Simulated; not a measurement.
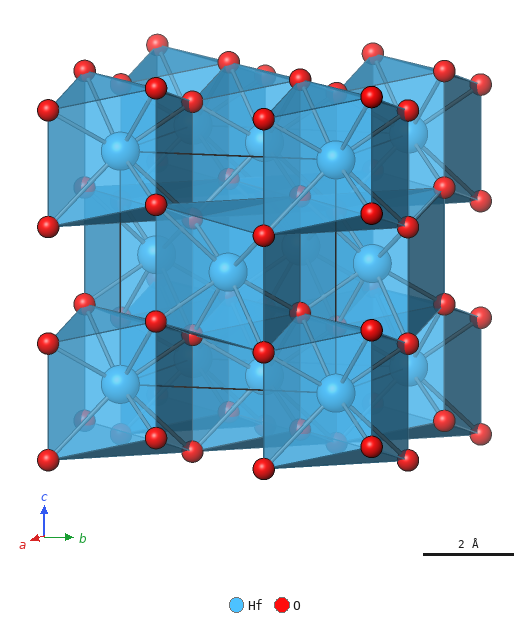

The structure as given in the input (polyhedral view of the cell of the calculation, seen slightly off an axis; polyhedra are completed across the faces of the cell). An atom can appear more than once, as a periodic image.

# Single-point calculation, with input and output: HfO$_{2}$

System: HfO$_{2}$ (P4₂/nmc, 12 atoms in the cell).
Method: DFT PBE, scalar-relativistic, plane waves, PAW, no spin polarisation.

The structure derives from a Materials Project entry. It belongs to a series of runs on one base structure; here: band edges sought over the zone.

What the program printed
```
Engine: dft, x86_64-unknown-linux-gnu
Pseudopotentials: kind: paw
Pseudopotential: Hf, paw, valence charge 26, recommended cutoff 420 eV (normal), Hf.paw
Pseudopotential: O, paw, valence charge 6, recommended cutoff 420 eV (normal), O.paw
Functional definition: PBE
  parameter kappa = 0.804
  parameter beta = 0.06672455060314922
  exchange = pbe_x(kappa = kappa, mu = beta*pi^2/3)
  correlation = pbe_c(beta = beta)
Crystal: 12 atoms, lattice volume = 136.769 Å³
Basis set: ecut = 420 eV, 2649 PW (Γ), exchange–correlation on 72×72×72 points (8 copies of the dense FFT grid, shifted against one another)
Bands: 92, of which v1, the nominal top of the filled ones, is band 76 counted from 1 (75 counted from 0)
Symmetry: 32 space group operations
Space group: P42/nmc (ITA 137), of the structure as read, at distance tolerance 5.2e-5 Å
k-points: 30 of 144
Non-local potential: Hf, projectors of the file, l = 0: 3, l = 1: 2, l = 2: 2, l = 3: 3
Non-local potential: O, projectors of the file, l = 0: 2, l = 1: 2, l = 2: 1
PAW form: soft (Blöchl's): semilocal exchange-correlation on the pseudo side does not see the compensation charge
PAW one-centre angular grid: Hf, 590 points (default); XC on 64 Gauss nodes
PAW one-centre angular grid: O, 110 points (default); XC on 64 Gauss nodes
Initial density: read from a saved state, or passed on in memory by an earlier SCF of this step, an earlier step, the calling program or the single point that the run made first
Initial wavefunctions: pseudopotential atomic-orbital guess
Functional: x = pbe(κ = 0.804, μ = 0.2195149727645171), c = pbe(β = 0.06672455060314922)
iter 1 solved again at ethr=4.97e-8 eV; its pass at ethr=3.10e-3 eV (dr2=7.55e-5 eV) is discarded
SCF iter   1: F=—  HF=-67446.079793 eV  |F-HF|=—  |Δ(HF+E_count)|=         —  Δρ=3.77e-7  dr2=1.07e-10  ethr=4.97e-8  ⟨swp⟩=3.7  Hψ=16839  notcnv=0
eigensolver tolerance schedule: the retry pair's looser diagonalisation over-reported the residual by 707460.65 of it (diagonalisation noise at an unbounded share of the residual, at the tolerance the schedule requests for it); recorded, not acted on — ethr = c·dr2/N_el stays at c = 1.0e-1
preconditioner: auto → Resta (q_TF=auto, 2.777 Å⁻¹)  ε∞=5.4  [insulator: Δε(μ)=4.670 eV  Ē_g=18.163 eV  σ=0.020 eV  W_gap=1.00  n_scr=56 (ndim 8)  ℏωp=38.1 eV  f_vac=0.064  D(μ)=0.00/eV (n_scr^D=0)  ε∞_Penn≈5.4]
SCF iter   2: F=-67446.079793 eV  HF=-67446.079793 eV  |F-HF|=2.91e-11  |Δ(HF+E_count)|=   6.86e-8  Δρ=2.18e-7  dr2=6.51e-11  ethr=1.00e-12  ⟨swp⟩=7.3  Hψ=11349  notcnv=0
SCF 1 converged in 2 iterations: F = -67446.079793 eV  dr2 = 6.51e-11
  greatest PAW one-centre occupation: 0.999 electrons in one spin orbital (limit 2), on the Hf atom at site 3 (counted from 0), in its partial waves of l = 0
NSCF: frozen V_eff on 40 k-points
NSCF: frozen V_eff on 40 k-points
NSCF: frozen V_eff on 40 k-points
NSCF: frozen V_eff on 40 k-points
NSCF: frozen V_eff on 10 k-points
NSCF: frozen V_eff on 10 k-points
NSCF: frozen V_eff on 21 k-points
NSCF: frozen V_eff on 13 k-points
NSCF: frozen V_eff on 10 k-points
NSCF: frozen V_eff on 3 k-points
SCF converged after 2 iterations
Free energy (F): -67446.079793 eV
Harris-Foulkes:  -67446.079793 eV  (|F-HF|=2.91e-11)
Internal energy: -67446.079793 eV  (E = F + TS)
E sigma→0 (E₀):  -67446.079793 eV
Fermi energy:    16.692320 eV
--- Per-component energies (eV) ---
  E_band       = 59.626659
  E_kinetic    = 3083.901926
  E_local      = -23690.008817  (includes V_loc(G=0)·N_el)
  E_nonlocal   = -4588.701559
  E_hartree    = 10827.147753
  E_xc         = -1790.120368
  E_vxc        = -1817.873591  (∫ρ·V_xc dr)
  E_paw        = -28971.766085  (= ΣΔE_a)
  E_vpaw       = 5417.993391  (= ΣTr[D̂ρ^β])
  E_aug_tail   = 0.020064  (compensation charges beyond the density's cutoff)
  E_ewald      = -22316.552707
  E_smearing   = -0.000000  (= −TS)
  E_closure    = -0.000000  (closes the sum)
  Σ components = -67446.079793   (vs F -67446.079793, Δ=0.00e0)
--- Forces (eV/Å), atoms counted from 1 ---
  atom   1  Hf     0.00000000    -0.00000000     0.00000000
  atom   2  Hf     0.00000000    -0.00000000    -0.00000000
  atom   3  Hf    -0.00000000    -0.00000000    -0.00000000
  atom   4  Hf    -0.00000000    -0.00000000    -0.00000000
  atom   5  O     -0.00000000    -0.00000000     0.00010321
  atom   6  O     -0.00000000    -0.00000000     0.00010321
  atom   7  O      0.00000000     0.00000000    -0.00010321
  atom   8  O      0.00000000     0.00000000    -0.00010321
  atom   9  O     -0.00000000     0.00000000    -0.00010321
  atom  10  O     -0.00000000     0.00000000    -0.00010321
  atom  11  O      0.00000000     0.00000000     0.00010321
  atom  12  O      0.00000000     0.00000000     0.00010321
  max |Σ_I F_I| component: 2.60e-18 eV/Å
--- Stress (GPa, compression-positive) ---
        0.024459       0.000000       0.000000
        0.000000       0.024459       0.000000
        0.000000       0.000000       0.024433
  P = ⅓ Tr σ = 0.0245 GPa (0.245 kbar)
--- Band table (eV; the first three rows and the last of 30) ---
  k-point 0: bands = ["-45.9749", "-45.9617", "-45.9592", "-45.9592", "-14.9669", "-14.9669", "-14.9666", "-14.7160", "-14.7160", "-14.6909", "-14.6909", "-14.6364", "-14.6364", "-14.6068", "-14.5438", "-14.5438", "-3.5120", "-1.9982", "-1.8259", "-1.8259", "-1.7607", "-1.5457", "-1.5457", "-1.2804", "4.1355", "4.1355", "4.1375", "4.1375", "4.1394", "4.1394", "4.1434", "4.1488", "4.1488", "4.1496", "4.1496", "4.1585", "4.1585", "4.1615", "4.1615", "4.1682", "4.1752", "4.1797", "4.1797", "4.1817", "4.1817", "4.1899", "4.1936", "4.1936", "4.1964", "4.2226", "4.2226", "4.3439", "8.8891", "8.8891", "9.3014", "9.7975", "10.0134", "10.0134", "11.5214", "11.5214", "11.6272", "11.6272", "11.8268", "11.8268", "13.0211", "13.0211", "13.3319", "13.3319", "13.5780", "13.6218", "13.6218", "13.7336", "13.7336", "14.2054", "14.2934", "14.2934", "19.0275", "19.0471", "20.0978", "20.0978", "20.1962", "20.3465", "20.3465", "20.3706", "20.7009", "21.3278", "21.3278", "21.6771", "21.6771", "21.6875", "23.1453", "23.1453"]
  k-point 1: bands = ["-45.9730", "-45.9637", "-45.9592", "-45.9592", "-14.9311", "-14.9311", "-14.9173", "-14.7537", "-14.7537", "-14.6915", "-14.6915", "-14.6631", "-14.6230", "-14.6230", "-14.5574", "-14.5574", "-3.2868", "-2.0694", "-1.8940", "-1.7829", "-1.7829", "-1.5849", "-1.5849", "-1.3729", "4.1339", "4.1339", "4.1385", "4.1385", "4.1409", "4.1409", "4.1443", "4.1500", "4.1500", "4.1505", "4.1505", "4.1553", "4.1553", "4.1601", "4.1601", "4.1713", "4.1782", "4.1782", "4.1803", "4.1867", "4.1896", "4.1896", "4.1915", "4.1915", "4.1948", "4.2175", "4.2175", "4.3104", "9.2045", "9.2045", "9.8115", "10.1634", "10.1634", "10.3444", "11.0537", "11.0537", "11.3562", "11.3562", "11.8776", "11.8776", "12.7594", "13.0142", "13.0142", "13.2777", "13.2777", "13.3497", "13.3834", "13.3834", "14.1057", "14.1057", "14.3249", "14.3249", "19.2129", "19.3326", "20.1419", "20.1421", "20.1421", "20.2327", "20.4657", "20.4657", "21.3306", "21.3528", "21.3528", "21.5933", "21.5933", "22.5166", "23.2418", "23.2418"]
  k-point 2: bands = ["-45.9683", "-45.9683", "-45.9592", "-45.9592", "-14.8434", "-14.8434", "-14.8434", "-14.8434", "-14.7937", "-14.7937", "-14.6921", "-14.6921", "-14.5926", "-14.5926", "-14.5879", "-14.5879", "-2.7129", "-2.7129", "-1.6820", "-1.6820", "-1.6820", "-1.6820", "-1.6338", "-1.6338", "4.1328", "4.1328", "4.1391", "4.1391", "4.1427", "4.1427", "4.1517", "4.1517", "4.1517", "4.1517", "4.1521", "4.1521", "4.1559", "4.1559", "4.1588", "4.1588", "4.1770", "4.1770", "4.1790", "4.1790", "4.1890", "4.1890", "4.2045", "4.2045", "4.2045", "4.2045", "4.2454", "4.2454", "10.0254", "10.0254", "10.0700", "10.0700", "10.4722", "10.4722", "10.8313", "10.8313", "11.1487", "11.1487", "11.7252", "11.7252", "12.5321", "12.5321", "12.5321", "12.5321", "12.9033", "12.9033", "13.6419", "13.6419", "14.2832", "14.2832", "14.3570", "14.3570", "19.6469", "19.6469", "19.9586", "19.9586", "20.1746", "20.1746", "20.5963", "20.5963", "21.4449", "21.4449", "21.4449", "21.4449", "22.7375", "22.7375", "23.3711", "23.3711"]
  k-point 29: bands = ["-45.9637", "-45.9637", "-45.9637", "-45.9637", "-14.9492", "-14.9492", "-14.9492", "-14.9492", "-14.6465", "-14.6465", "-14.6465", "-14.6465", "-14.5782", "-14.5782", "-14.5782", "-14.5782", "-2.3905", "-2.3905", "-2.3905", "-2.3905", "-1.5022", "-1.5022", "-1.5022", "-1.5022", "4.1333", "4.1333", "4.1333", "4.1333", "4.1423", "4.1423", "4.1423", "4.1423", "4.1554", "4.1554", "4.1554", "4.1554", "4.1734", "4.1734", "4.1734", "4.1734", "4.1783", "4.1783", "4.1783", "4.1783", "4.1972", "4.1972", "4.1972", "4.1972", "4.2141", "4.2141", "4.2141", "4.2141", "10.5611", "10.5611", "10.5611", "10.5611", "10.9415", "10.9415", "10.9415", "10.9415", "11.5804", "11.5804", "11.5804", "11.5804", "12.5499", "12.5499", "12.5499", "12.5499", "12.9918", "12.9918", "12.9918", "12.9918", "13.4716", "13.4716", "13.4716", "13.4716", "19.5185", "19.5185", "19.5185", "19.5185", "19.9128", "19.9128", "19.9128", "19.9128", "21.5449", "21.5449", "21.5449", "21.5449", "23.8510", "23.8510", "23.8510", "23.8510"]
```

This output came from the following input.

The input
```yaml
crystal:
  lattice:
    - [3.6043047906, -3.6043047906, 0.0]
    - [3.6043047906, 3.6043047906, 0.0]
    - [0.0, 0.0, 5.2639670838]
  atoms:
    - { symbol: Hf, position: [0.0, 0.5, 0.5] }
    - { symbol: Hf, position: [0.5, 0.0, 0.5] }
    - { symbol: Hf, position: [0.0, 0.0, 0.0] }
    - { symbol: Hf, position: [0.5, 0.5, 0.0] }
    - { symbol: O, position: [0.25, 0.75, 0.6932521158] }
    - { symbol: O, position: [0.75, 0.25, 0.6932521158] }
    - { symbol: O, position: [0.25, 0.25, 0.8067478842] }
    - { symbol: O, position: [0.75, 0.75, 0.8067478842] }
    - { symbol: O, position: [0.75, 0.75, 0.3067478842] }
    - { symbol: O, position: [0.25, 0.25, 0.3067478842] }
    - { symbol: O, position: [0.75, 0.25, 0.1932521158] }
    - { symbol: O, position: [0.25, 0.75, 0.1932521158] }
basis:
  ecutwfc: 420
kpoints:
  mp_grid: { grid: [6, 6, 4] }
  band_path: { path: [VBM, CBM], npoints: 2 }
hamiltonian:
  xc: pbe
scf:
  occupations: { method: gaussian, width: 0.02 }
output:
  forces: true
  stress: true
  eigenvalues: true
checkpoint:
  read: start.run
  write: ck
  compress: false
  write_wavefunctions: false
  write_every: 100000
```

Launch command:
```bash
dft run input.yaml --threads 2 --pin off --max-ram 5120MiB --backend cpu --events-out ev --progress --plain --runs-dir out
```

Results in brief

| quantity | value |
| --- | --- |
| outcome | converged |
| space group (tolerance 0.01 Å) | P4₂/nmc (137) |
| electrons treated | 152 |
| free energy | −67446.0798 eV |
| Fermi energy | 16.692 eV |
| gap on the k-point mesh | 4.67 eV |
| gap on the band path | 4.67 eV |
| pressure | 0.02 GPa |
| largest force (length of the vector) | under 0.001 eV/Å |
| hardware | 2 threads of Intel Xeon @ 2.50GHz (Skylake/Cascade Lake), 192 GiB of memory available, shared host |
| wall time | 64 s (CPU time 2 min) |
| peak memory | 0.68 GiB |

Remarks

Spin–orbit coupling is left out, which matters for Hf.
